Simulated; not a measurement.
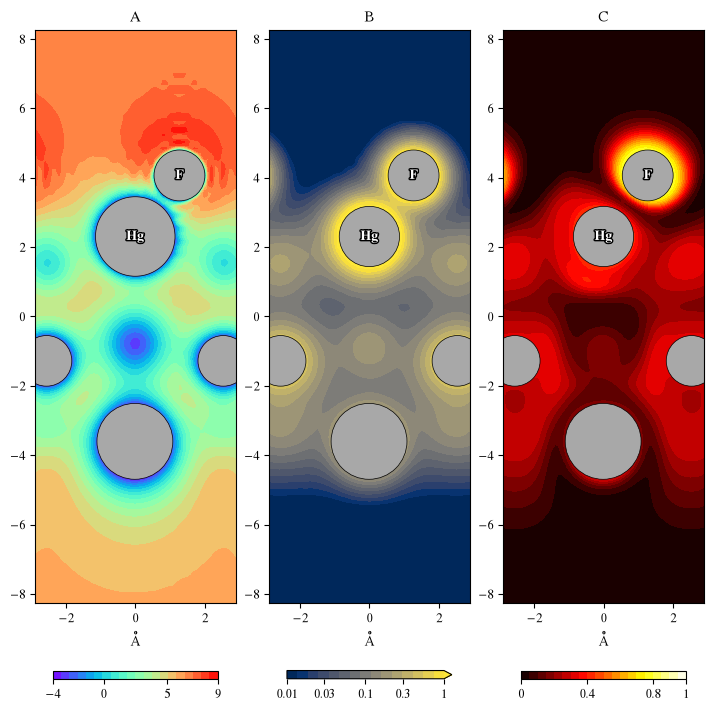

La3Hg6F (slab): 3 fields on the (010) plane of the calculation cell, a cut from vacuum to vacuum, with unlabelled colour scales. Grey discs cover the atomic cores.

Not relaxed (largest force 1.0 eV/Å).

The calculation used DFT PBE, scalar-relativistic, plane waves, PAW.

```yaml
crystal:
  lattice:
    - [5.09759, 0.00000, 0.00000]
    - [-2.54880, 5.68916, 0.00000]
    - [0.00000, 0.00000, 25.49746]
  atoms:
    - { symbol: Hg, position: [0.49911, 0.99821, 0.33337] }
    - { symbol: La, position: [0.19893, 0.39786, 0.35157] }
    - { symbol: Hg, position: [0.89876, 0.79751, 0.36977] }
    - { symbol: Hg, position: [0.69804, 0.39608, 0.44258] }
    - { symbol: La, position: [0.39758, 0.79396, 0.46021] }
    - { symbol: Hg, position: [0.09759, 0.19445, 0.47594] }
    - { symbol: Hg, position: [0.89679, 0.78939, 0.55054] }
    - { symbol: La, position: [0.60314, 0.20425, 0.56663] }
    - { symbol: Hg, position: [0.27775, 0.55143, 0.58323] }
    - { symbol: F, position: [0.52775, 0.55143, 0.65227] }
```

Which field does each panel show? The fields are: electron localisation function, electrostatic potential energy of an electron and valence pseudo-density.

Answer. Panel A: electrostatic potential energy of an electron (low next to the atoms, rising into the space between them). Panel B: valence pseudo-density. Panel C: electron localisation function. From the grid: Hg–F (2.17 Å): ρ is about 0.6 e/Å³ halfway; the ELF peaks at about 0.75 in the valence shell of F, 0.6 Å from its nucleus, and drops to about 0.15 between the two atoms; no localised pair shows between them.

The PBE relaxation behind this (10 atoms in its input) needed 2.9 min (wall time) on 4 threads of Arm Neoverse V2, with a peak memory of 2.2 GiB. The command was `dft run input.yaml --threads 4 --pin off --max-ram 10240MiB --backend cpu --events-out ev --progress --plain --runs-dir out`. The host was shared with other jobs. The program was a development build.
